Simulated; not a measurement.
# Phonon calculation of SrO

The run: phonon calculation of SrO (Fm-3m, 2 atoms in the cell). Method and program: DFT, r2SCAN, PAW with the program's default frozen-core files, scalar-relativistic; harmonic phonons by finite displacements, no spin polarisation.

The structure derives from an entry of the Crystallography Open Database. It belongs to a series of runs on one base structure; here: zone-centre phonons by PAW under 4 GPa.

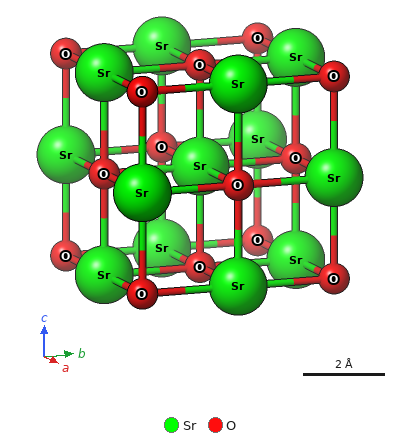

*The structure (ball-and-stick view of the cell 4 times as large as that of the calculation, set on its symmetry axes, seen slightly off an axis).*

Input:
```yaml
crystal:
  lattice:
    - [2.54647370726, 2.54647370726, 0.0]
    - [-2.54647370726, 2.54647370726, 0.0]
    - [0.0, 2.54647370726, 2.54647370726]
  atoms:
    - { symbol: Sr, position: [0.5, 0.5, 0.0] }
    - { symbol: O, position: [0.0, 0.0, 0.0] }
kpoints:
  mp_grid: { grid: [8, 8, 8] }
scf:
  occupations: { method: fixed }
hamiltonian:
  xc: r2scan
  pseudopotentials: { kind: paw }
phonons:
  supercell: [1, 1, 1]
```

Command:
```bash
dft run input.yaml --threads 1 --pin off --max-ram 3072MiB --backend cpu --events-out ev --progress --plain --runs-dir out
```

Log:
```
Engine: dft, aarch64-unknown-linux-gnu
Pseudopotentials: kind: paw
Pseudopotential: Sr, paw, valence charge 10, recommended cutoff 500 eV (meta_gga), Sr.paw
Pseudopotential: O, paw, valence charge 6, recommended cutoff 500 eV (meta_gga), O.paw
Functional definition: r2SCAN
  parameter k0 = 0.174
  parameter k1 = 0.065
  parameter a1 = 4.9479
  exchange = r2scan_x(k0 = k0, k1 = k1, a1 = a1)
  correlation = r2scan_c
Crystal: 2 atoms, lattice volume = 33.025 Å³
Basis set: ecut = 500 eV, 869 PW (Γ), exchange–correlation on 216×216×216 points (512 copies of the dense FFT grid, shifted against one another)
Bands: 12, of which v1, the nominal top of the filled ones, is band 8 counted from 1 (7 counted from 0)
Symmetry: 48 space group operations
k-points: 29 of 512
Non-local potential: Sr, projectors of the file, l = 0: 3, l = 1: 2, l = 2: 2
Non-local potential: O, projectors of the file, l = 0: 2, l = 1: 2, l = 2: 1
PAW form: soft (Blöchl's): semilocal exchange-correlation on the pseudo side does not see the compensation charge
PAW frozen core: Sr, regenerated for the run's functional (the file was generated under x = pbe(κ = 0.804, μ = 0.2195149727645171), c = pbe(β = 0.06672455060314922))
PAW frozen core: O, regenerated for the run's functional (the file was generated under x = pbe(κ = 0.804, μ = 0.2195149727645171), c = pbe(β = 0.06672455060314922))
PAW one-centre angular grid: Sr, 302 points (default); XC on 160 Gauss nodes
PAW one-centre angular grid: O, 302 points (default); XC on 160 Gauss nodes
Initial density: superposition of atomic densities (neutral atoms: chi_scale 0, normalization atom), corrected by the library's trained network
Initial wavefunctions: pseudopotential atomic-orbital guess
Functional: x = r2scan, c = r2scan; τ floored in thin density (d = 2e-4 eV/Å³)
SCF iter   1: F=—  HF=-4126.954066 eV  |F-HF|=—  |Δ(HF+E_count)|=         —  Δρ=8.51e-3  dr2=3.14e-2  dr2_τ=6.12e-2  ethr=1.77e-3  ⟨swp⟩=6.0  Hψ=2235  notcnv=0  defer=51
preconditioner: auto → none  [insulator: Δε(μ)=4.017 eV  Ē_g=17.381 eV  n_scr=8 (ndim 8)  ℏωp=24.2 eV  f_vac=0.000  ε∞_Penn≈2.9]
SCF iter   2: F=—  HF=-4127.042248 eV  |F-HF|=—  |Δ(HF+E_count)|=   8.82e-2  Δρ=8.51e-3  dr2=1.34e-2  dr2_τ=3.40e-3  ethr=1.96e-4  ⟨swp⟩=2.6  Hψ=864  notcnv=0  defer=53
SCF iter   3: F=—  HF=-4127.039484 eV  |F-HF|=—  |Δ(HF+E_count)|=   2.76e-3  Δρ=2.43e-3  dr2=9.61e-4  dr2_τ=1.11e-4  ethr=8.35e-5  ⟨swp⟩=2.0  Hψ=490  notcnv=0  defer=55
SCF iter   4: F=—  HF=-4127.039459 eV  |F-HF|=—  |Δ(HF+E_count)|=   2.49e-5  Δρ=5.03e-4  dr2=7.47e-5  dr2_τ=8.76e-6  ethr=6.01e-6  ⟨swp⟩=2.6  Hψ=548  notcnv=0  defer=56
SCF iter   5: F=—  HF=-4127.039451 eV  |F-HF|=—  |Δ(HF+E_count)|=   7.72e-6  Δρ=1.01e-4  dr2=2.95e-6  dr2_τ=1.98e-7  ethr=4.67e-7  ⟨swp⟩=2.0  Hψ=452  notcnv=0  defer=45
SCF iter   6: F=—  HF=-4127.039453 eV  |F-HF|=—  |Δ(HF+E_count)|=   2.04e-6  Δρ=2.52e-5  dr2=2.12e-7  dr2_τ=2.40e-8  ethr=1.84e-8  ⟨swp⟩=2.6  Hψ=577  notcnv=0  defer=2
SCF iter   7: F=—  HF=-4127.039453 eV  |F-HF|=—  |Δ(HF+E_count)|=   3.39e-8  Δρ=7.18e-6  dr2=1.76e-8  dr2_τ=5.10e-10  ethr=1.33e-9  ⟨swp⟩=2.1  Hψ=458  notcnv=0
SCF iter   8: F=—  HF=-4127.039453 eV  |F-HF|=—  |Δ(HF+E_count)|=   3.20e-9  Δρ=8.05e-7  dr2=1.54e-10  dr2_τ=8.93e-12  ethr=1.10e-10  ⟨swp⟩=2.0  Hψ=444  notcnv=0
SCF iter   9: F=-4127.039453 eV  HF=-4127.039453 eV  |F-HF|=0.00e0  |Δ(HF+E_count)|=  1.82e-11  Δρ=8.94e-8  dr2=1.61e-12  dr2_τ=3.27e-13  ethr=1.00e-12  ⟨swp⟩=7.1  Hψ=1935  notcnv=0
SCF 1 converged in 9 iterations: F = -4127.039453 eV  dr2 = 1.61e-12
  greatest PAW one-centre occupation: 0.989 electrons in one spin orbital (limit 2), on the Sr atom at site 0 (counted from 0), in its partial waves of l = 0
Initial density: handed on by an earlier stage of this run
Initial wavefunctions: those handed on with the density
iter 1 solved again at ethr=1.00e-12 eV; its pass at ethr=3.10e-3 eV (dr2=2.02e-12 eV) is discarded
SCF iter   1: F=—  HF=-4127.039453 eV  |F-HF|=—  |Δ(HF+E_count)|=         —  Δρ=8.95e-8  dr2=1.62e-12  dr2_τ=3.28e-13  ethr=1.00e-12  ⟨swp⟩=2.4  Hψ=2059  notcnv=0
preconditioner: auto → none  [insulator: Δε(μ)=3.781 eV  Ē_g=17.249 eV  n_scr=8 (ndim 8)  ℏωp=24.2 eV  f_vac=0.000  ε∞_Penn≈3.0]
SCF iter   2: F=-4127.039453 eV  HF=-4127.039453 eV  |F-HF|=3.64e-12  |Δ(HF+E_count)|=  1.82e-12  Δρ=4.91e-8  dr2=6.63e-13  dr2_τ=1.29e-13  ethr=1.00e-12  ⟨swp⟩=4.0  Hψ=1019  notcnv=0
SCF 2 converged in 2 iterations: F = -4127.039453 eV  dr2 = 6.63e-13
Symmetry: 8 space group operations
k-points: 59 of 512 (time reversal used)
iter 1 solved again at ethr=2.62e-8 eV; its pass at ethr=3.10e-3 eV (dr2=4.19e-6 eV) is discarded
SCF iter   1: F=—  HF=-4127.039444 eV  |F-HF|=—  |Δ(HF+E_count)|=         —  Δρ=1.04e-4  dr2=3.37e-6  dr2_τ=3.03e-7  ethr=2.62e-8  ⟨swp⟩=3.2  Hψ=4392  notcnv=0  defer=71
SCF iter   2: F=—  HF=-4127.039445 eV  |F-HF|=—  |Δ(HF+E_count)|=   1.54e-6  Δρ=4.26e-5  dr2=3.94e-7  dr2_τ=2.57e-8  ethr=2.11e-8  ⟨swp⟩=2.0  Hψ=898  notcnv=0  defer=62
SCF iter   3: F=—  HF=-4127.039444 eV  |F-HF|=—  |Δ(HF+E_count)|=   1.12e-6  Δρ=1.12e-5  dr2=1.94e-8  dr2_τ=1.60e-9  ethr=2.46e-9  ⟨swp⟩=2.0  Hψ=1105  notcnv=0  defer=53
SCF iter   4: F=—  HF=-4127.039444 eV  |F-HF|=—  |Δ(HF+E_count)|=   3.65e-8  Δρ=3.21e-6  dr2=2.97e-9  dr2_τ=3.55e-10  ethr=1.21e-10  ⟨swp⟩=2.0  Hψ=1121  notcnv=0  defer=54
SCF iter   5: F=—  HF=-4127.039444 eV  |F-HF|=—  |Δ(HF+E_count)|=  2.10e-10  Δρ=2.76e-6  dr2=2.23e-9  dr2_τ=2.48e-10  ethr=1.85e-11  ⟨swp⟩=2.0  Hψ=1121  notcnv=0  defer=54
SCF iter   6: F=—  HF=-4127.039444 eV  |F-HF|=—  |Δ(HF+E_count)|=  4.85e-10  Δρ=6.66e-7  dr2=1.23e-10  dr2_τ=4.10e-12  ethr=1.39e-11  ⟨swp⟩=2.1  Hψ=863  notcnv=0  defer=54
SCF iter   7: F=-4127.039444 eV  HF=-4127.039444 eV  |F-HF|=2.73e-12  |Δ(HF+E_count)|=  2.00e-11  Δρ=1.33e-7  dr2=3.13e-12  dr2_τ=2.08e-13  ethr=1.00e-12  ⟨swp⟩=5.3  Hψ=3552  notcnv=0
SCF 3 converged in 7 iterations: F = -4127.039444 eV  dr2 = 3.13e-12
iter 1 solved again at ethr=5.16e-8 eV; its pass at ethr=3.10e-3 eV (dr2=8.26e-6 eV) is discarded
SCF iter   1: F=—  HF=-4127.039443 eV  |F-HF|=—  |Δ(HF+E_count)|=         —  Δρ=1.04e-4  dr2=3.35e-6  dr2_τ=3.03e-7  ethr=5.16e-8  ⟨swp⟩=3.0  Hψ=4814  notcnv=0  defer=118
SCF iter   2: F=—  HF=-4127.039445 eV  |F-HF|=—  |Δ(HF+E_count)|=   1.90e-6  Δρ=4.28e-5  dr2=3.97e-7  dr2_τ=2.59e-8  ethr=2.10e-8  ⟨swp⟩=2.0  Hψ=923  notcnv=0  defer=116
SCF iter   3: F=—  HF=-4127.039444 eV  |F-HF|=—  |Δ(HF+E_count)|=   4.80e-7  Δρ=1.12e-5  dr2=1.97e-8  dr2_τ=1.60e-9  ethr=2.48e-9  ⟨swp⟩=2.0  Hψ=1109  notcnv=0  defer=70
SCF iter   4: F=—  HF=-4127.039444 eV  |F-HF|=—  |Δ(HF+E_count)|=   3.75e-8  Δρ=5.18e-6  dr2=7.88e-9  dr2_τ=8.43e-10  ethr=1.23e-10  ⟨swp⟩=2.0  Hψ=1121  notcnv=0  defer=69
SCF iter   5: F=—  HF=-4127.039444 eV  |F-HF|=—  |Δ(HF+E_count)|=   1.18e-9  Δρ=3.15e-6  dr2=2.92e-9  dr2_τ=3.47e-10  ethr=4.92e-11  ⟨swp⟩=2.6  Hψ=1081  notcnv=0  defer=69
SCF iter   6: F=—  HF=-4127.039444 eV  |F-HF|=—  |Δ(HF+E_count)|=  6.27e-10  Δρ=8.72e-7  dr2=2.22e-10  dr2_τ=6.71e-12  ethr=1.83e-11  ⟨swp⟩=2.0  Hψ=831  notcnv=0  defer=69
SCF iter   7: F=-4127.039444 eV  HF=-4127.039444 eV  |F-HF|=5.46e-12  |Δ(HF+E_count)|=  4.46e-11  Δρ=1.36e-7  dr2=3.93e-12  dr2_τ=2.14e-13  ethr=1.00e-12  ⟨swp⟩=5.6  Hψ=3634  notcnv=0
SCF 4 converged in 7 iterations: F = -4127.039444 eV  dr2 = 3.93e-12
SCF converged after 2 iterations
Free energy (F): -4127.039453 eV
Harris-Foulkes:  -4127.039453 eV  (|F-HF|=3.64e-12)
Internal energy: -4127.039453 eV  (E = F + TS)
E sigma→0 (E₀):  -4127.039453 eV
Fermi energy:    7.925188 eV
--- Per-component energies (eV) ---
  E_band       = -63.656117
  E_kinetic    = 425.779891
  E_local      = -851.197793  (includes V_loc(G=0)·N_el)
  E_nonlocal   = 249.085644
  E_hartree    = 230.796116
  E_xc         = -239.643013
  E_vxc        = -287.246025  (∫ρ·V_xc dr)
  E_paw        = -2875.327818  (= ΣΔE_a)
  E_vpaw       = -78.109323  (= ΣTr[D̂ρ^β])
  E_aug_tail   = 0.000989  (compensation charges beyond the density's cutoff)
  E_vtau       = 16.438257  (kinetic-family band-sum trace: ∫τ·v_τ [+ j·A + Jᵃ·Aᵃ] dr)
  E_ewald      = -1066.355492
  E_core_change = -0.177977  (= ΣΔE_core)
  E_smearing   = -0.000000  (= −TS)
  E_closure    = 0.000000  (closes the sum)
  Σ components = -4127.039453   (vs F -4127.039453, Δ=0.00e0)
--- Forces (eV/Å), atoms counted from 1 ---
  atom   1  Sr     0.00000000    -0.00000000    -0.00000000
  atom   2  O      0.00000000    -0.00000000    -0.00000000
  max |Σ_I F_I| component: 1.13e-29 eV/Å
--- Band table (eV; the first three rows and the last of 29) ---
  k-point 0: bands = ["-25.3076", "-8.1140", "-6.2960", "-6.2960", "-6.2960", "7.9252", "7.9252", "7.9252", "12.8150", "14.8326", "14.8326", "14.8326"]
  k-point 1: bands = ["-25.2771", "-8.4275", "-6.3557", "-6.3557", "-5.9957", "7.1721", "7.8614", "7.8614", "13.5810", "14.0924", "15.5215", "15.5215"]
  k-point 2: bands = ["-25.2038", "-8.7256", "-6.4984", "-6.4984", "-5.9432", "6.5932", "7.8000", "7.8000", "12.8765", "14.8462", "17.2310", "17.2310"]
  k-point 28: bands = ["-25.0994", "-8.6901", "-7.0286", "-7.0286", "-5.8558", "6.7898", "7.5580", "7.5580", "14.5952", "14.5952", "17.5425", "19.9808"]
--- Phonons: 2 displaced members + reference (amplitude 0.0025 Å, Σ member SCF iterations 14) ---
  symmetry images taken by strict's conditions (phonons.symmetry_images: auto; settled by no image being taken that strict refuses)
  ASR residual: 1.747e-4 → 0.000e0 eV/Å²; symmetrization residual: 1.504e-4 eV/Å²
  largest component of a force at the reference: 7.4e-30 eV/Å
  ASR residual per site (eV/Å²): 2.29e-5 1.75e-4
  Γ frequencies (cm⁻¹): 0.00 0.00 0.00 237.13 237.13 237.13
  density of states and harmonic sums: on the 21×21×24 q-mesh, interpolated from the force constants of a 1×1×1 supercell (no non-analytic term)
  largest difference from the sums on the solved wave vectors: F 5.72e-1 eV, S 8.30e-4 and C_V 2.58e-4 eV/K
  zero-point energy: 0.056663 eV/cell   skipped modes (ω ≤ 0): 3   left out of the sums: 4.72e-5 of the cell's modes: C_V's classical limit lies that fraction below 3 k_B per atom; for a crystal, a wire or a layer, F and S can be off by more, and a phonons.interpolated_qmesh denser along its periods is the remedy for the sampling
```

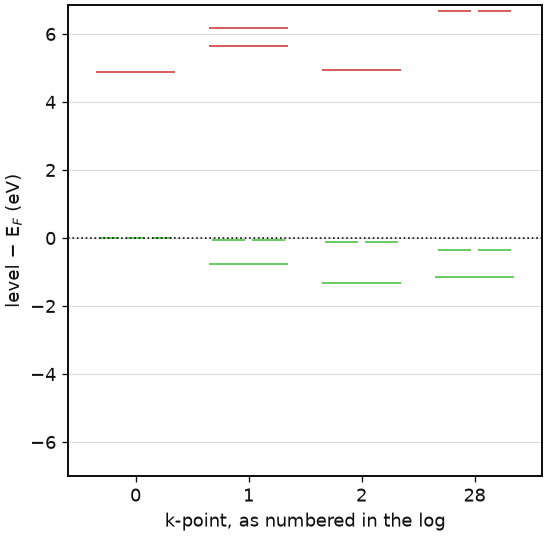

*Kohn–Sham levels near the Fermi level (dotted) at the few k-points that the log prints; levels within 0.02 eV of each other stand side by side.*

Among these points the highest filled and lowest empty levels are 4.89 eV apart; the gap on the full mesh, 3.78 eV, has an edge at a point that isn't printed.

Summary:

| quantity | value |
| --- | --- |
| outcome | converged |
| space group (tolerance 0.01 Å) | Fm-3m (225) |
| electrons treated | 16 |
| free energy | −4127.0395 eV |
| Fermi energy | 7.925 eV |
| gap on the k-point mesh | 3.78 eV |
| largest force (length of the vector) | under 0.001 eV/Å |
| hardware | 1 thread of Arm Neoverse V2, 112 GiB of memory available, shared host |
| wall time | 26 s |
| peak memory | 0.9 GiB |
